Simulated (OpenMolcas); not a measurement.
## Multiconfigurational calculation, with input and output: Hf²⁺

Hf²⁺. Computed at this level: state-averaged CASSCF, active space 2 electrons in the shells 5d 6d, basis ANO-RCC-VQZP, DKH4 scalar Hamiltonian, spin-orbit coupling by RASSI with atomic mean-field integrals (OpenMolcas).

**Input**
```
&GATEWAY
Coord
1

Hf 0.0 0.0 0.0
Basis=ANO-RCC-VQZP
Group=XYZ
NoMove
AngMom=0.0 0.0 0.0
AMFI
&SEWARD
Relativistic=R04O02
&RASSCF
FileOrb=start.orb
Symmetry=1
Spin=3
nActEl=2 0 0
Inactive=15 19
Ras2=5 0
CIRoot=10 10 1
SDav=10
CIMx=300
Iter=120 100
PrWF=0.3
OrbListing=Nothing
MaxOrb=0
Atom
>>> COPY $Project.JobIph JOBPRE
&RASSCF
FileOrb=start.orb
Symmetry=1
Spin=3
nActEl=2 0 0
Inactive=15 19
Ras2=10 0
CIRoot=10 10 1
SDav=45
CIMx=300
Iter=120 100
PrWF=0.3
OrbListing=Nothing
MaxOrb=0
Atom
>>> COPY $Project.JobIph JOB001
&RASSCF
FileOrb=start.orb
Symmetry=1
Spin=1
nActEl=2 0 0
Inactive=15 19
Ras2=10 0
CIRoot=27 27 1
SDav=55
CIMx=300
Iter=120 100
PrWF=0.3
OrbListing=Nothing
MaxOrb=0
Atom
CIOnly
>>> COPY $Project.JobIph JOB002
&RASSI
NrOfJobIphs=2 10 15
1 2 3 4 5 6 7 8 9 10
1 2 3 4 5 6 7 8 9 10 11 12 13 14 15
IphNames
JOB001
JOB002
EJob
SpinOrbit
DIPRint=1.0
SOCoupling=1000.0
Subsets=2
MEES
Property=10
'ANGMOM' 1 'ANGMOM' 2 'ANGMOM' 3 'MLTPL  1' 1 'MLTPL  1' 2 'MLTPL  1' 3
'AMFI' 1 'AMFI' 2 'AMFI' 3 'MLTPL  2' 6
SOProperty=3
'ANGMOM' 1 'ANGMOM' 2 'ANGMOM' 3
```

The file start.orb holds starting orbitals from an earlier step. A driver script formed the levels outside the program, from RASSI's spin-orbit matrix and the active-space energies, averaged over the components of each term or state.

Hardware: 1 thread of Intel Xeon (Granite Rapids), 128 GiB of memory available, shared host.

Launched with:
```bash
OMP_NUM_THREADS=1 MOLCAS_MEM=2252 MOLCAS_PROJECT=a pymolcas a.inp > a.log  # once for each step of the input, in one work folder
```

**The program's output (extracts)**
```
--- SEWARD ---
Basis set label: HF.ANO-RCC...9S8P6D4F3G2H.

      Electronic valence basis set:
      ------------------
      Associated Effective Charge  72.000000 au
      Associated Actual Charge     72.000000 au
      Nuclear Model: Point charge

      Shell  nPrim  nBasis  Cartesian Spherical Contaminant
         s      24       9        X
         p      21       8        X
         d      15       6                 X
         f      11       4                 X
         g       4       3                 X
         h       2       2                 X
Relativistic=R04O02
                  Relativistic Douglas-Kroll-Hess integrals:
                    - DKH order of Hamiltonian: 4
                    - DKH order of Properties : 2
--- RASSCF ---
Wave function specifications:
      -----------------------------

      Number of closed shell electrons          68
      Number of electrons in active shells       2
      Max number of holes in RAS1 space          0
      Max nr of electrons in RAS3 space          0
      Number of inactive orbitals               34
      Number of active orbitals                 10
      Number of secondary orbitals              96
      Spin quantum number                      1.0
      State symmetry                             1
Orbital specifications:
      -----------------------

      Symmetry species                           1   2
                                                ag  au
      Frozen orbitals                            0   0
      Inactive orbitals                         15  19
      Active orbitals                           10   0
      RAS1 orbitals                              0   0
      RAS2 orbitals                             10   0
      RAS3 orbitals                              0   0
      Secondary orbitals                        41  55
      Deleted orbitals                           0   0
      Number of basis functions                 66  74
      Number of CSFs                            45
      Number of root(s) required                10
      Iter CI   SX   CI       RASSCF       Energy    max ROT     max BLB   max BLB  Level Ln srch  Step   QN
          iter iter root      energy       change     param      element    value   shift minimum  type update
 Nr of preliminary CI iterations:   1
      Total energies have been shifted. Add               -15000.00 au
        1   1    9    0   -73.75875564    0.00E+00   1.08E-01*  18  32 1 -6.05E-04*  0.00   0.00    SX    NO
        2   1    9    0   -73.75888002   -1.24E-04* -1.37E-02   12  33 2 -3.31E-04*  0.00   0.00    SX    NO
        3   1    9    0   -73.75888194   -1.92E-06* -1.98E-03   12  33 2  6.11E-04*  0.00   0.00    SX    NO
        4   1    9    0   -73.75888197   -2.45E-08*  5.90E-04   12  33 2 -7.96E-04*  0.00   0.00    SX    NO
        5   1    9    0   -73.75888176    2.05E-07*  2.45E-04   12  33 2  1.03E-03*  0.00   0.44    SX   YES
        6   1    9    0   -73.75888207   -3.12E-07*  1.15E-04   12  33 2 -6.38E-04*  0.00   0.62    QN   YES
        7   1    7    0   -73.75888225   -1.80E-07*  9.06E-05   17  23 2 -2.30E-05   0.00   0.96    QN   YES
        8   1    6    0   -73.75888225    7.28E-11   2.14E-05   17  23 2  1.39E-05   0.00   0.38    QN   YES
      Convergence after  8 iterations
        9   1    6    0   -73.75888225   -1.24E-10   2.14E-05   17  23 2  7.61E-06   0.00   0.38    QN   YES
      Natural orbitals and occupation numbers for root  1
      sym 1:  -0.000000   0.823949   0.175330   0.823949   0.175330   0.000595   0.000595   0.000127  -0.000000   0.000127
      Natural orbitals and occupation numbers for root  2
      sym 1:   0.108510   0.108510   0.890768   0.890768  -0.000000   0.000643   0.000078   0.000000   0.000078   0.000643
      Natural orbitals and occupation numbers for root  3
      sym 1:  -0.000000   0.123771   0.875507   0.123771   0.875507  -0.000000   0.000089   0.000632   0.000089   0.000632
::    RASSCF root number  1 Total energy: -15073.77157171
::    RASSCF root number  2 Total energy: -15073.77157171
::    RASSCF root number  3 Total energy: -15073.77157171
::    RASSCF root number  4 Total energy: -15073.77157171
::    RASSCF root number  5 Total energy: -15073.77157171
::    RASSCF root number  6 Total energy: -15073.77157171
::    RASSCF root number  7 Total energy: -15073.77157171
::    RASSCF root number  8 Total energy: -15073.72927353
::    RASSCF root number  9 Total energy: -15073.72927353
::    RASSCF root number 10 Total energy: -15073.72927353
--- RASSCF ---
Wave function specifications:
      -----------------------------

      Number of closed shell electrons          68
      Number of electrons in active shells       2
      Max number of holes in RAS1 space          0
      Max nr of electrons in RAS3 space          0
      Number of inactive orbitals               34
      Number of active orbitals                 10
      Number of secondary orbitals              96
      Spin quantum number                      0.0
      State symmetry                             1
Orbital specifications:
      -----------------------

      Symmetry species                           1   2
                                                ag  au
      Frozen orbitals                            0   0
      Inactive orbitals                         15  19
      Active orbitals                           10   0
      RAS1 orbitals                              0   0
      RAS2 orbitals                             10   0
      RAS3 orbitals                              0   0
      Secondary orbitals                        41  55
      Deleted orbitals                           0   0
      Number of basis functions                 66  74
      Number of CSFs                            55
      Number of root(s) required                27
      Iter CI   SX   CI       RASSCF       Energy    max ROT     max BLB   max BLB  Level Ln srch  Step   QN
          iter iter root      energy       change     param      element    value   shift minimum  type update
 Nr of preliminary CI iterations:   1
        1   1    0    0-15073.38569261    0.00E+00   0.00E+00   22  31 1 -3.74E-02*  0.00   0.00    SX    NO
      Natural orbitals and occupation numbers for root  1
      sym 1:   0.074193   0.224706   0.570691   0.570691   0.557137   0.000291   0.000720   0.000738   0.000096   0.000738
      Natural orbitals and occupation numbers for root  2
      sym 1:   0.570691   0.570691   0.008612   0.363458   0.483966   0.000011   0.000738   0.000626   0.000470   0.000738
      Natural orbitals and occupation numbers for root  3
      sym 1:   0.554987   0.069676   0.570691   0.570691   0.231373   0.000738   0.000090   0.000299   0.000738   0.000718
::    RASSCF root number  1 Total energy: -15073.73519447
::    RASSCF root number  2 Total energy: -15073.73519447
::    RASSCF root number  3 Total energy: -15073.73519447
::    RASSCF root number  4 Total energy: -15073.73519447
::    RASSCF root number  5 Total energy: -15073.73519447
::    RASSCF root number  6 Total energy: -15073.71564812
::    RASSCF root number  7 Total energy: -15073.71564812
::    RASSCF root number  8 Total energy: -15073.71564812
::    RASSCF root number  9 Total energy: -15073.71564812
::    RASSCF root number 10 Total energy: -15073.71564812
::    RASSCF root number 11 Total energy: -15073.71564812
::    RASSCF root number 12 Total energy: -15073.71564812
::    RASSCF root number 13 Total energy: -15073.71564812
::    RASSCF root number 14 Total energy: -15073.71564812
::    RASSCF root number 15 Total energy: -15073.63452840
::    RASSCF root number 16 Total energy: -15072.99791551
::    RASSCF root number 17 Total energy: -15072.99791551
::    RASSCF root number 18 Total energy: -15072.99791551
::    RASSCF root number 19 Total energy: -15072.99791551
::    RASSCF root number 20 Total energy: -15072.99791551
::    RASSCF root number 21 Total energy: -15072.99791551
::    RASSCF root number 22 Total energy: -15072.99791551
::    RASSCF root number 23 Total energy: -15072.97892722
::    RASSCF root number 24 Total energy: -15072.97892722
::    RASSCF root number 25 Total energy: -15072.97892722
::    RASSCF root number 26 Total energy: -15072.87008824
::    RASSCF root number 27 Total energy: -15072.87008824
--- RASSI ---
SPIN-FREE ENERGIES:
  (Shifted by EMIN (a.u.) =     -15073.7715717080)

 SF State       Relative EMIN(au)   Rel lowest level(eV)    D:o, cm**(-1)      L_eff

     1             0.0000000000        0.0000000000              0.0000         3.0
     2             0.0000000000        0.0000000000              0.0000         3.0
     3             0.0000000000        0.0000000000              0.0000         3.0
     4             0.0000000000        0.0000000000              0.0000         3.0
     5             0.0000000000        0.0000000000              0.0000         3.0
     6             0.0000000000        0.0000000000              0.0000         3.0
     7             0.0000000000        0.0000000000              0.0000         3.0
    11             0.0363772333        0.9898749466           7983.8799         2.0
    12             0.0363772333        0.9898749466           7983.8799         2.0
    13             0.0363772333        0.9898749466           7983.8799         2.0
    14             0.0363772333        0.9898749466           7983.8799         2.0
    15             0.0363772333        0.9898749466           7983.8799         2.0
    10             0.0422981813        1.1509921489           9283.3777         1.0
     8             0.0422981813        1.1509921489           9283.3777         1.0
     9             0.0422981813        1.1509921489           9283.3777         1.0
    16             0.0559235867        1.5217583184          12273.8086         4.0
    17             0.0559235867        1.5217583184          12273.8086         4.0
    18             0.0559235867        1.5217583184          12273.8086         4.0
    19             0.0559235867        1.5217583184          12273.8086         4.0
    20             0.0559235867        1.5217583184          12273.8086         4.0
    21             0.0559235867        1.5217583184          12273.8086         4.0
    22             0.0559235867        1.5217583184          12273.8086         4.0
    23             0.0559235867        1.5217583184          12273.8086         4.0
    24             0.0559235867        1.5217583184          12273.8086         4.0
    25             0.1370433036        3.7291382666          30077.5285         0.0
     Dipole printing threshold changed to   1.00000000E+00
Eigenvalues of complex Hamiltonian:
   -----------------------------------
  (Shifted by EMIN (a.u.) =     -15073.7715717080)

 SO State       Relative EMIN(au)   Rel lowest level(eV)    D:o, cm**(-1)     J-value

     1            -0.0183776484        0.0000000000              0.0000         1.9
     2            -0.0183776484        0.0000000000              0.0000         1.4
     3            -0.0183776484        0.0000000000              0.0000         1.6
     4            -0.0183776484        0.0000000000              0.0000         1.2
     5            -0.0183776484        0.0000000000              0.0000         1.7
     6            -0.0039144214        0.3935644552           3174.3114         2.7
     7            -0.0039144214        0.3935644552           3174.3114         2.6
     8            -0.0039144214        0.3935644552           3174.3114         2.0
     9            -0.0039144214        0.3935644552           3174.3114         2.4
    10            -0.0039144214        0.3935644552           3174.3114         2.6
    11            -0.0039144214        0.3935644552           3174.3114         1.9
    12            -0.0039144214        0.3935644552           3174.3114         2.4
    13             0.0104417845        0.7842167199           6325.1344         3.7
    14             0.0104417845        0.7842167199           6325.1344         2.8
    15             0.0104417845        0.7842167199           6325.1344         3.5
    16             0.0104417845        0.7842167199           6325.1344         3.0
    17             0.0104417845        0.7842167199           6325.1344         3.5
    18             0.0104417845        0.7842167199           6325.1344         3.5
    19             0.0104417845        0.7842167199           6325.1344         2.6
    20             0.0104417845        0.7842167199           6325.1344         3.5
    21             0.0104417845        0.7842167199           6325.1344         2.3
    22             0.0312089907        1.3493211880          10883.0093         1.2
    23             0.0312089907        1.3493211880          10883.0093         1.1
    24             0.0312089907        1.3493211881          10883.0093         1.9
    25             0.0312089907        1.3493211880          10883.0093         1.8
    26             0.0312089907        1.3493211880          10883.0093         1.7
    27             0.0315404605        1.3583409394          10955.7585         0.0
    28             0.0384790397        1.5471493004          12478.6007         0.7
    29             0.0384790397        1.5471493004          12478.6007         0.9
    30             0.0384790397        1.5471493004          12478.6007         0.7
    31             0.0540055283        1.9696465767          15886.2710         1.1
    32             0.0540055283        1.9696465767          15886.2710         1.5
    33             0.0540055283        1.9696465767          15886.2710         1.5
    34             0.0540055283        1.9696465767          15886.2710         1.8
    35             0.0540055283        1.9696465767          15886.2710         1.8
    36             0.0572250664        2.0572546712          16592.8779         3.7
    37             0.0572250664        2.0572546712          16592.8779         3.5
    38             0.0572250664        2.0572546712          16592.8779         3.4
    39             0.0572250664        2.0572546712          16592.8779         3.4
    40             0.0572250664        2.0572546712          16592.8779         2.6
    41             0.0572250664        2.0572546712          16592.8779         3.1
Weights of the five most important spin-orbit-free states for each spin-orbit state.

 SO State  Total energy (au)           Spin-free states, spin, and weights
 -------------------------------------------------------------------------------------------------------
    1        -0.018378       7 1.0  0.3090    4 1.0  0.2151    5 1.0  0.1821    6 1.0  0.1194    2 1.0  0.0814
    2        -0.018378       1 1.0  0.2622    2 1.0  0.2173    4 1.0  0.1929    6 1.0  0.1054    3 1.0  0.0826
    3        -0.018378       3 1.0  0.2723    5 1.0  0.2242    6 1.0  0.1775    1 1.0  0.0851    4 1.0  0.0811
    4        -0.018378       1 1.0  0.2501    2 1.0  0.1712    6 1.0  0.1219    7 1.0  0.1170    5 1.0  0.1136
    5        -0.018378       3 1.0  0.1986    7 1.0  0.1700    2 1.0  0.1685    6 1.0  0.1541    4 1.0  0.1162
    6        -0.003914       7 1.0  0.4222    3 1.0  0.1614    2 1.0  0.1097    4 1.0  0.0848    5 1.0  0.0824
    7        -0.003914       7 1.0  0.3847    3 1.0  0.1731    2 1.0  0.1667    5 1.0  0.0918    4 1.0  0.0813
    8        -0.003914       2 1.0  0.2727    4 1.0  0.1781    1 1.0  0.1648    6 1.0  0.1546    5 1.0  0.1414
    9        -0.003914       6 1.0  0.3031    5 1.0  0.2658    4 1.0  0.1315    1 1.0  0.1026    3 1.0  0.0768
   10        -0.003914       5 1.0  0.2358    4 1.0  0.2188    1 1.0  0.2144    6 1.0  0.1612    2 1.0  0.1194
   11        -0.003914       4 1.0  0.2675    1 1.0  0.2627    2 1.0  0.1735    5 1.0  0.1352    6 1.0  0.0787
   12        -0.003914       3 1.0  0.4580    6 1.0  0.1937    1 1.0  0.1221    2 1.0  0.1103    5 1.0  0.0477
```

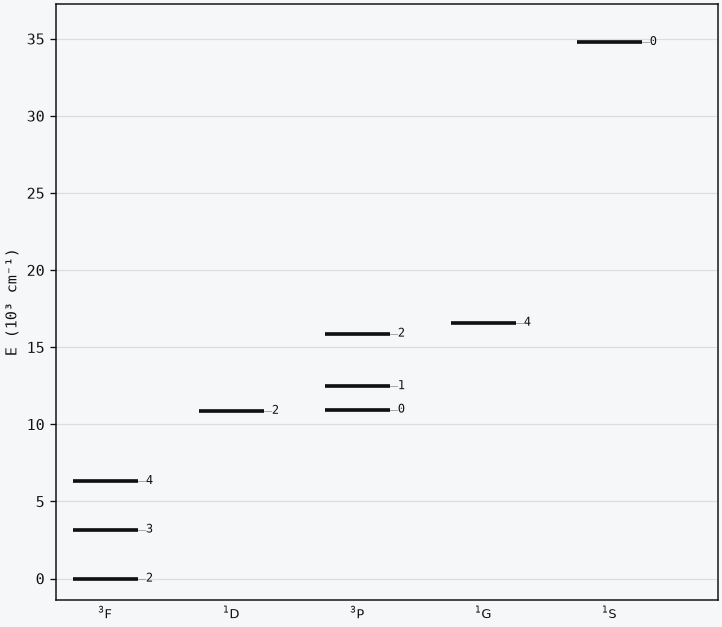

Fig. 1: Level diagram of Hf²⁺. The lowest level is 5d² ³F₂. The first excited level, 5d² ³F₃, lies at 3,170 cm⁻¹. The ground term spreads over 6,330 cm⁻¹ in the order J = 2, 3, 4, a normal multiplet. All levels drawn have even parity, so no electric dipole line joins them. The leading LS term holds 90 % of a level on average, 95 % of the ground level. The ground level has g = 0.683. Spin-orbit coupling puts the ground level 4,030 cm⁻¹ below the lowest spin-free term.

| Configuration | Level | E (cm⁻¹) | LS purity (%) |
| --- | --- | --- | --- |
| 5d² | ³F₂ | 0 | 95 |
| 5d² | ³F₃ | 3,174 | 100 |
| 5d² | ³F₄ | 6,325 | 97 |
| 5d² | ¹D₂ | 10,880 | 62 |
| 5d² | ³P₀ | 10,960 | 97 |
| 5d² | ³P₁ | 12,480 | 100 |
| 5d² | ³P₂ | 15,890 | 66 |
| 5d² | ¹G₄ | 16,590 | 97 |
| 5d² | ¹S₀ | 34,800 | 97 |

**Key numbers**

| quantity | value |
| --- | --- |
| outcome | converged |
| lowest level | 5d² ³F₂ |
| first excited level | 5d² ³F₃, 3,174 cm⁻¹ |
| energy of the lowest spin-free term | −15073.77157 hartree |
| energy of the lowest spin-orbit level | −15073.78995 hartree |
| largest spread among components of a term | 0.0 cm⁻¹ |
| wall time | 17 s |

**Notes**

Without dynamic correlation the splittings between terms come out too large, often by 20 to 50 %. Limits: extra active shells serve correlation only, their own levels not computed; only configurations of the active space are included.
